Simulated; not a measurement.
## Knight shifts in YbZn

Aim: the contact shift that conduction electrons give to the nuclei of YbZn, and how far it is converged.

Program: an electronic-structure code. Level of theory: DFT, PBE, plane-wave PAW, default files (PAW set soft_2), collinear spin, scalar-relativistic. Results are calculated unless marked as measured.

## (1) The starting structure

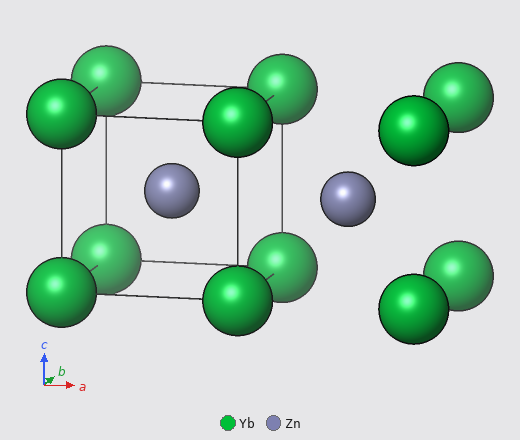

The starting structure, seen slightly off an axis (ytterbium green, zinc blue). 2×1×1 cells are drawn. Some periodic images of atoms are drawn too.

The cell is an entry of the Crystallography Open Database; it need not be the form that is stable at ambient conditions.

## (2) The crystal in a Zeeman field

A field acting on the spins alone polarises the electrons at the Fermi level, and through exchange the cores. The spin density that this leaves at a nucleus gives the contact field (2μ₀/3) μB ρ_s, and its ratio to B is the isotropic contact shift K; the spin-dipolar anisotropy is not included. The field, 300 T, is far above laboratory fields so that the moment stands clear of numerical noise; it splits the spins by 35 meV, against a smearing of 50 meV. The net moment comes from states near the Fermi level, so the mesh must be dense.

File input.yaml:

```yaml
crystal:
  lattice:
    - [3.629, 0.0, 0.0]
    - [0.0, 3.629, 0.0]
    - [0.0, 0.0, 3.629]
  atoms:
    - { symbol: Yb, position: [0.0, 0.0, 0.0] }
    - { symbol: Zn, position: [0.5, 0.5, 0.5] }
kpoints:
  mp_grid: { grid: [15, 15, 15] }
scf:
  lower_state_search: "off"
  occupations: { method: fermi_dirac, width: 0.05 }
  convergence: { dr2_threshold: 1.0e-10 }
hamiltonian:
  xc: pbe
output:
  efg: { contact_densities: true, quadrupole_moments_barn: { Zn: 0.122 } }
  forces: true
  dos: { de: 0.02 }
  write_density: true
  write_potential: true
  elf: true
  volumetric_format: npy
magnetization:
  spin_polarized: true
  magnetic_field: 300
```

Launch:

```bash
> dft run input.yaml --threads 2 --pin off --max-ram 4096MiB --backend cpu --events-out ev --progress --plain --runs-dir out
```

Numbers of over 12 decimals in the logs are rounded to 6 here.

Log:

```text
[a pick of lines, long numbers rounded; other set-up, energy and force rows are left out]
Functional definition: PBE
Basis set: ecut = 420 eV, 925 PW (Γ), exchange–correlation on 50×50×50 points (8 copies of the dense FFT grid, shifted against one another)
Symmetry: 48 space group operations
k-points: 120 of 3375
SCF iter   1: F=—  HF=-17111.336592 eV  |F-HF|=—  |Δ(HF+E_count)|=         —  Δρ=2.40e-1 (↑5.15e-2 ↓2.40e-1)  dr2=1.77e1  dr2_m=8.21e0  M=3.893 μB ∫|m|=3.893 μB  ethr=2.07e-3  ⟨swp⟩=1.0  Hψ=32361  notcnv=0
SCF iter   2: F=—  HF=-17113.985264 eV  |F-HF|=—  |Δ(HF+E_count)|=         —  Δρ=1.14e-1 (↑1.14e-1 ↓5.63e-2)  dr2=1.98e0  dr2_m=3.01e0  M=1.419 μB ∫|m|=1.442 μB  β_m=0.30  ethr=2.07e-3  ⟨swp⟩=2.8  Hψ=9886  notcnv=0
preconditioner: auto → Kerker (q_TF=auto, 2.602 Å⁻¹)  [metal: Δε(μ)=0.002 eV  Ē_g=9.863 eV  σ=0.050 eV  W_gap=0.01  n_scr=18 (ndim 8)  ℏωp=31.3 eV  f_vac=0.000  D(μ)=9.08/eV (n_scr^D=170)]
SCF iter   3: F=—  HF=-17114.808353 eV  |F-HF|=—  |Δ(HF+E_count)|=   8.23e-1  Δρ=1.45e-1 (↑7.32e-2 ↓1.45e-1)  dr2=2.46e0  dr2_m=5.10e0  M=0.531 μB ∫|m|=0.557 μB  β_m=0.30  ethr=2.07e-3  ⟨swp⟩=3.1  Hψ=14128  notcnv=0  defer=40
SCF iter   4: F=—  HF=-17114.398178 eV  |F-HF|=—  |Δ(HF+E_count)|=   4.10e-1  Δρ=6.48e-2 (↑5.65e-2 ↓6.48e-2)  dr2=1.50e-1  dr2_m=1.59e0  M=0.650 μB ∫|m|=0.671 μB  β_m=0.30  ethr=2.07e-3  ⟨swp⟩=3.2  Hψ=12775  notcnv=0  defer=59
SCF iter   5: F=—  HF=-17114.532557 eV  |F-HF|=—  |Δ(HF+E_count)|=   1.34e-1  Δρ=4.40e-2 (↑4.40e-2 ↓1.80e-2)  dr2=3.75e-1  dr2_m=3.99e-1  M=0.763 μB ∫|m|=0.778 μB  β_m=0.30  ethr=4.16e-4  ⟨swp⟩=3.1  Hψ=12059  notcnv=0  defer=43
SCF iter   6: F=—  HF=-17114.763908 eV  |F-HF|=—  |Δ(HF+E_count)|=   2.31e-1  Δρ=7.45e-2 (↑2.44e-2 ↓7.45e-2)  dr2=1.13e0  dr2_m=1.04e0  M=0.291 μB ∫|m|=0.304 μB  β_m=0.30  ethr=4.16e-4  ⟨swp⟩=3.1  Hψ=12232  notcnv=0  defer=43
SCF iter   7: F=—  HF=-17114.655896 eV  |F-HF|=—  |Δ(HF+E_count)|=   1.08e-1  Δρ=4.49e-2 (↑1.90e-2 ↓4.49e-2)  dr2=3.21e-1  dr2_m=4.37e-1  M=0.274 μB ∫|m|=0.286 μB  β_m=0.30  ethr=4.16e-4  ⟨swp⟩=3.0  Hψ=11482  notcnv=0  defer=55
SCF iter   8: F=—  HF=-17114.686038 eV  |F-HF|=—  |Δ(HF+E_count)|=   3.01e-2  Δρ=3.59e-2 (↑1.15e-2 ↓3.59e-2)  dr2=2.96e-1  dr2_m=2.36e-1  M=0.224 μB ∫|m|=0.234 μB  β_m=0.30  ethr=4.16e-4  ⟨swp⟩=1.0  Hψ=5472  notcnv=0  defer=55
SCF iter   9: F=—  HF=-17114.691162 eV  |F-HF|=—  |Δ(HF+E_count)|=   5.12e-3  Δρ=2.62e-2 (↑7.55e-3 ↓2.62e-2)  dr2=1.79e-1  dr2_m=1.18e-1  M=0.194 μB ∫|m|=0.202 μB  β_m=0.30  ethr=4.16e-4  ⟨swp⟩=1.1  Hψ=5492  notcnv=0  defer=55
SCF iter  10: F=—  HF=-17114.772234 eV  |F-HF|=—  |Δ(HF+E_count)|=   8.11e-2  Δρ=3.86e-2 (↑1.71e-2 ↓3.86e-2)  dr2=1.29e0  dr2_m=5.12e-2  M=0.498 μB ∫|m|=0.503 μB  β_m=0.16  ethr=4.16e-4  ⟨swp⟩=3.2  Hψ=11761  notcnv=0  defer=55  recentre
[...]
SCF iter  16: F=—  HF=-17114.696846 eV  |F-HF|=—  |Δ(HF+E_count)|=   1.88e-4  Δρ=5.57e-4 (↑4.87e-4 ↓5.57e-4)  dr2=5.20e-5  dr2_m=1.03e-4  M=0.058 μB ∫|m|=0.058 μB  β_m=0.78  ethr=4.49e-7  ⟨swp⟩=2.3  Hψ=9879  notcnv=0  defer=12
SCF iter  17: F=—  HF=-17114.697060 eV  |F-HF|=—  |Δ(HF+E_count)|=   2.15e-4  Δρ=8.06e-4 (↑4.34e-4 ↓8.06e-4)  dr2=6.33e-4  dr2_m=2.26e-5  M=0.054 μB ∫|m|=0.054 μB  β_m=0.68  ethr=1.45e-7  ⟨swp⟩=2.3  Hψ=9966  notcnv=0  defer=12  recentre
SCF iter  18: F=—  HF=-17114.697019 eV  |F-HF|=—  |Δ(HF+E_count)|=   4.12e-5  Δρ=4.93e-4 (↑1.76e-4 ↓4.93e-4)  dr2=1.99e-4  dr2_m=1.19e-5  M=0.056 μB ∫|m|=0.056 μB  β_m=0.64  ethr=1.45e-7  ⟨swp⟩=2.6  Hψ=8847  notcnv=0  defer=12
SCF iter  19: F=—  HF=-17114.697008 eV  |F-HF|=—  |Δ(HF+E_count)|=   1.09e-5  Δρ=1.22e-4 (↑1.22e-4 ↓4.83e-5)  dr2=1.77e-6  dr2_m=3.07e-6  M=0.058 μB ∫|m|=0.058 μB  β_m=0.82  ethr=1.45e-7  ⟨swp⟩=2.5  Hψ=8914  notcnv=0  defer=12
SCF iter  20: F=—  HF=-17114.697010 eV  |F-HF|=—  |Δ(HF+E_count)|=   2.25e-6  Δρ=6.64e-5 (↑6.43e-5 ↓6.64e-5)  dr2=6.49e-6  dr2_m=1.85e-7  M=0.057 μB ∫|m|=0.057 μB  β_m=0.91  ethr=4.90e-9  ⟨swp⟩=2.2  Hψ=9553  notcnv=0  defer=12
SCF iter  21: F=—  HF=-17114.697011 eV  |F-HF|=—  |Δ(HF+E_count)|=   8.81e-7  Δρ=7.41e-5 (↑3.88e-5 ↓7.41e-5)  dr2=5.31e-6  dr2_m=1.54e-7  M=0.057 μB ∫|m|=0.057 μB  β_m=0.85  ethr=4.90e-9  ⟨swp⟩=2.0  Hψ=9699  notcnv=0  defer=12
SCF iter  22: F=—  HF=-17114.697011 eV  |F-HF|=—  |Δ(HF+E_count)|=   2.52e-7  Δρ=2.84e-5 (↑1.43e-5 ↓2.84e-5)  dr2=7.65e-7  dr2_m=2.64e-8  M=0.057 μB ∫|m|=0.058 μB  β_m=0.92  ethr=4.90e-9  ⟨swp⟩=1.6  Hψ=6474  notcnv=0  defer=12
SCF iter  23: F=—  HF=-17114.697011 eV  |F-HF|=—  |Δ(HF+E_count)|=   2.52e-8  Δρ=7.36e-6 (↑3.51e-6 ↓7.36e-6)  dr2=4.78e-8  dr2_m=2.33e-9  M=0.058 μB ∫|m|=0.058 μB  β_m=0.58  ethr=2.12e-9  ⟨swp⟩=1.0  Hψ=5489  notcnv=0  defer=12
SCF iter  24: F=—  HF=-17114.697011 eV  |F-HF|=—  |Δ(HF+E_count)|=   4.26e-9  Δρ=7.93e-7 (↑7.93e-7 ↓4.47e-7)  dr2=2.93e-10  dr2_m=8.70e-11  M=0.058 μB ∫|m|=0.058 μB  β_m=0.79  ethr=1.33e-10  ⟨swp⟩=2.0  Hψ=8957  notcnv=0  defer=12
SCF iter  25: F=-17114.697011 eV  HF=-17114.697011 eV  |F-HF|=3.64e-11  |Δ(HF+E_count)|=  3.20e-10  Δρ=2.84e-7 (↑1.79e-7 ↓2.84e-7)  dr2=8.33e-11  dr2_m=4.37e-12  M=0.058 μB ∫|m|=0.058 μB  ethr=1.00e-12  ⟨swp⟩=8.4  Hψ=33787  notcnv=0
SCF converged after 25 iterations
Magnetization: 0.0576 μB (18.0288 up, 17.9712 down)
Absolute magnetization: 0.0578 μB (∫|ρ↑−ρ↓|, with the PAW one-centre terms)
Per-site moments (μB) at R_I (Å): [(0.039260, 1.296408), (0.00641846, 1.296408)]
Free energy (F): -17114.697011 eV
Fermi energy:    11.302484 eV
--- Forces (eV/Å), atoms counted from 1 ---
--- PAW observables at the nuclei: V_zz in 10²¹ V/m², potentials from the cell's mean, atoms counted from 1 ---
  atom   1  Yb V_zz =    +0.000000   η = 0.0000   by run symmetry: forbidden
            electrostatic potential = -13560.088583 V   contact ρ = 6429012.900207 e/Å³   contact ρ_s (e/Å³): all electrons +0.181001, valence +0.402758
  atom   2  Zn V_zz =    -0.000000   η = 0.0000   by run symmetry: forbidden   C_q = -0.0000 MHz
            electrostatic potential = -3946.091774 V   contact ρ = 166632.041171 e/Å³   contact ρ_s (e/Å³): all electrons +0.003248, valence +0.002641
--- Band table (eV; the first three rows and the last of 240) ---
  k-point 0 ↑: bands = ["-40.1907", "-12.4390", "-12.4390", "-12.4390", "4.2127", "4.2296", "4.2296", "4.3973", "4.3973", "4.3973", "10.8781", "10.8781", "10.8781", "10.8808", "10.8808", "10.8808", "10.9206", "12.3648", "12.3648", "16.0432", "16.0432", "16.0432", "17.1975"]
  k-point 1 ↑: bands = ["-40.1904", "-12.4496", "-12.4381", "-12.4381", "4.2315", "4.2355", "4.2780", "4.3958", "4.3958", "4.3979", "10.8751", "10.8761", "10.8791", "10.8791", "10.8831", "10.8831", "10.9203", "12.2970", "12.3874", "15.7764", "15.7764", "15.8142", "17.2054"]
  k-point 2 ↑: bands = ["-40.1895", "-12.4793", "-12.4356", "-12.4356", "4.2368", "4.2532", "4.3915", "4.3915", "4.3994", "4.4711", "10.8572", "10.8709", "10.8816", "10.8816", "10.8906", "10.8906", "10.9195", "12.0267", "12.4529", "15.2959", "15.2959", "15.5051", "17.2277"]
  k-point 119 ↓: bands = ["-40.1179", "-12.5651", "-12.5648", "-12.5648", "4.3356", "4.3390", "4.3390", "4.5423", "4.5423", "9.6630", "10.1848", "10.1848", "10.5369", "10.9457", "10.9461", "10.9461", "11.0040", "11.0091", "11.0091", "11.8014", "16.1700", "16.3460", "16.3460"]
```

The job ended after 43 s (2 threads of Arm Neoverse N1, shared host; peak memory 0.54 GiB; 82 s of CPU time).

The moment is 0.0576 μB a cell, a spin susceptibility of 53.6 × 10⁻⁶ emu per mole of atoms. With 7.769 T for 1 e/Å³:

```
site  nucleus  contact shift (ppm)  from valence states  rest (mostly cores)
  Yb    171Yb                 4690                10400                -5740
  Zn     67Zn                   84                   68                   16
```

The split depends on the files: semicore shells that they treat as valence count in the first part.

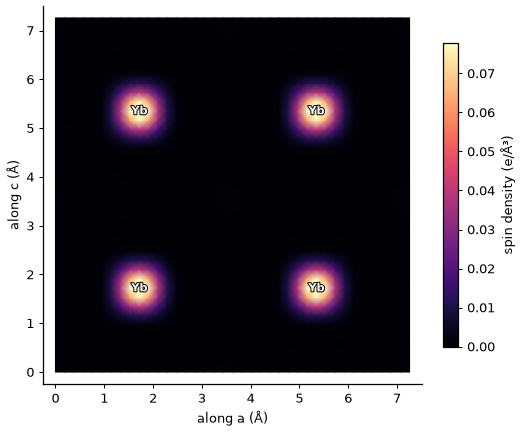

Spin density in the ac plane at fractional y = 0.000, with atoms of Yb within 0.2 Å of it. The map starts off the cell's origin, so that atoms lie inside it.

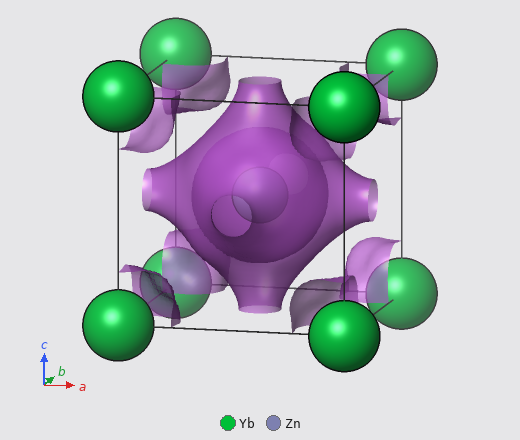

Surface of spin density = 6.1e-4 e/Å³, which holds about 70 % of the integral of its size.

## (3) Is the response linear?

The shift is a ratio that holds only while the moment grows in step with the field, so the field is doubled.

Edit input.yaml of step 2 so:

```diff
@@ -19,9 +19,4 @@
   forces: true
-  dos: { de: 0.02 }
-  write_density: true
-  write_potential: true
-  elf: true
-  volumetric_format: npy
 magnetization:
   spin_polarized: true
-  magnetic_field: 300
+  magnetic_field: 600
```

Log:

```text
[a pick of lines, long numbers rounded; other set-up, energy and force rows are left out]
[...]
Basis set: ecut = 420 eV, 925 PW (Γ), exchange–correlation on 50×50×50 points (8 copies of the dense FFT grid, shifted against one another)
Symmetry: 48 space group operations
k-points: 120 of 3375
[...]
SCF converged after 25 iterations
Magnetization: 0.1108 μB (18.0554 up, 17.9446 down)
Absolute magnetization: 0.1111 μB (∫|ρ↑−ρ↓|, with the PAW one-centre terms)
Per-site moments (μB) at R_I (Å): [(0.073837, 1.296408), (0.012938, 1.296408)]
Free energy (F): -17114.698481 eV
Fermi energy:    11.304584 eV
--- Forces (eV/Å), atoms counted from 1 ---
[...]
atom   1  Yb V_zz =    -0.000000   η = 0.0000   by run symmetry: forbidden
[...]
atom   2  Zn V_zz =    -0.000000   η = 0.0000   by run symmetry: forbidden   C_q = -0.0000 MHz
[...]
```

Wall time 39 s (2 threads); peak memory 0.53 GiB.

The moment goes from 0.0576 to 0.111 μB, a factor of 1.92, and the shift of Yb from 4690 to 4460 ppm. The response is not linear at these fields: Zn moves by -22 ppm, so the values depend on the field used.

## (4) Other settings

Each row names what differs in the settings from the first run, the PAW files staying the same unless named (PBE, default files (PAW set soft_2), mesh 15×15×15, fermi dirac smearing of 0.05 eV, cutoff 420 eV, 300 T). Shifts in ppm; times on 2 threads of Arm Neoverse N1, shared host.

| run | time | χ_s (10⁻⁶ emu/mol) | Yb | Zn |
| --- | --- | --- | --- | --- |
| first run | 43 s | 53.6 | 4690 | 84 |
| cold 0.05 eV | 39 s | 56.6 | 2830 | -432 |
| volume × 1.040 | 38 s | 56.4 | 4400 | -0.9 |
| LDA | 37 s | 43.1 | 3960 | 500 |
| mesh 19×19×19 | 75 s | 51.0 | 4250 | 54 |

## (5) Results

* 171Yb contact shift: 4690 ppm
* 67Zn contact shift: 84 ppm
* spin susceptibility: 53.6 × 10⁻⁶ emu per mole of atoms

In words: The spin part of the Knight shift is 4690 ppm on Yb and 84 ppm on Zn in the first run. For its size, with shifts under 60 ppm counted as 60, Zn moves most with the settings. Another form of smearing at the same width (cold) changes the shift of Zn by -516 ppm; it is narrower in effect than Fermi-Dirac smearing, so mesh noise enters. The finer mesh 19×19×19 changes the shift of Zn by -30 ppm; at least one site moves by over 5 %, so the first run is not converged in the mesh. Another functional changes the shift of Zn by +416 ppm (LDA). Over the rows of this table on the first cell the shift spans 2830 to 4690 ppm on Yb and -432 to 500 ppm on Zn. On Zn the runs differ even in sign. On Yb the cores give a negative part that offsets part of the valence part, as is usual where d states carry the induced moment. 2 further runs of this session (failed, refused or on trial settings) are not shown. The orbital shift is left out; on d- and f-block metals such as Yb it can be large. Spin-orbit coupling is missing.

[Logs are printed without paths, hosts, clocks, repeated set-up lines and the standing remarks that a program may print on its own settings, such as how far it seeks lower states.]

[Hosts, paths, dates, database ids (printed as entryN), source tags and the programs' standing remarks are cut or masked in the printed files.]
